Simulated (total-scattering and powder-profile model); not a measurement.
# Distances between atoms in NaCu₂O₂: the function G(r)

NaCu₂O₂ (space group Pnma, No. 62), with a = 6.183 Å, b = 2.935 Å and c = 13.209 Å. G(r) = 4πr(ρ(r) − ρ₀) was simulated for neutrons from the atoms' positions and thermal motion, cut at Q = 25 Å⁻¹ as a measurement would be.

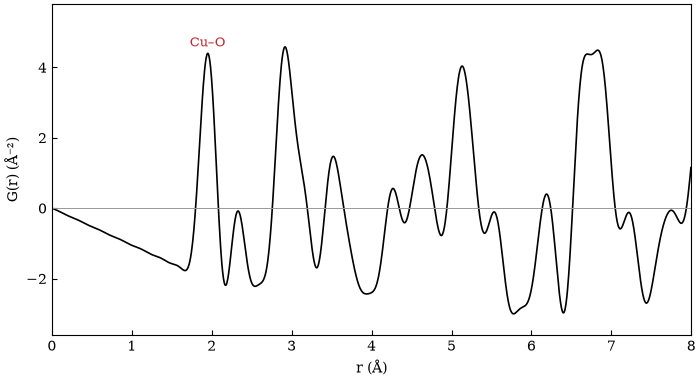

The first peak, at 1.95 Å, comes from Cu–O pairs: in the structure Cu has on average three O neighbours at 1.84 to 1.99 Å. Next come Na–O pairs at 2.31 to 2.37 Å. Below the first distance there are no pairs, so G(r) falls along −4πρ₀r, here with ρ₀ = 0.083 atoms/Å³; the ripples on that line and between the peaks come from the cut at Q = 25 Å⁻¹.

```
 pair  distance (Å)  neighbours per first atom
 Cu–O  1.84 to 1.99                          3
 Na–O  2.31 to 2.37                          5
  O–O          2.67                          1
Cu–Cu  2.83 to 2.94                          6
Na–Na  2.94 to 3.06                          4
  O–O          2.94                          2
 Cu–O          2.96                        0.5
```
